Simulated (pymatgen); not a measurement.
# X-ray and neutron powder patterns of Ti₂FeRuRh₄B₂

Ti₂FeRuRh₄B₂ in the monoclinic space group P2/m, a = 9.078 Å, b = 3.065 Å, c = 9.119 Å and β = 90.0° (computed by DFT). Both patterns were computed from this one structure by kinematic theory, for Fe Kα radiation (1.9373 Å) and neutrons of 1 Å (nuclear scattering alone). The axis d doesn’t depend on the wavelength, so lines of the same planes stand at the same place.

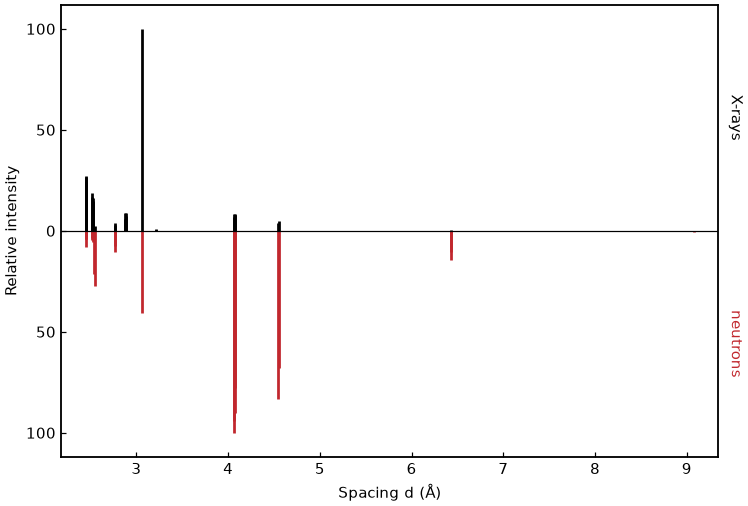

In the range that both cover, (010) (d = 3.065 Å) is the strongest line with X-rays and (201) (d = 4.063 Å) with neutrons. (201) goes from 7 % with X-rays to 100 % with neutrons. (010) goes from 100 % with X-rays to 41 % with neutrons. X-rays scatter from electrons, so Rh with 45 of them outweighs B with 5, and the atoms' scattering falls off towards small d. Neutrons scatter from nuclei, without such a fall-off, and with scattering lengths that have nothing to do with the number of electrons: 5.9 fm for Rh, 7.0 fm for Ru, 9.4 fm for Fe, −3.4 fm for Ti and 5.3 fm for B. The negative sign of Ti means a phase opposite to that of the other nuclei. The X-ray pattern was computed with B factors of 0.7 to 1.7 Å², the neutron pattern with the atoms at rest. Both patterns are scaled to their strongest line in the range shown; lines under about 0.5 % are missing. The structure is taken as given: this run doesn't tell whether it is the form that the compound takes at room conditions.

Run times and hardware (pymatgen, Ti2FeB2RuRh4), all on 1 thread of Arm Neoverse N1, shared host:

| run | wall time |
| --- | --- |
| X-ray powder pattern | 2.6 s |
| neutron powder pattern | 2.6 s |
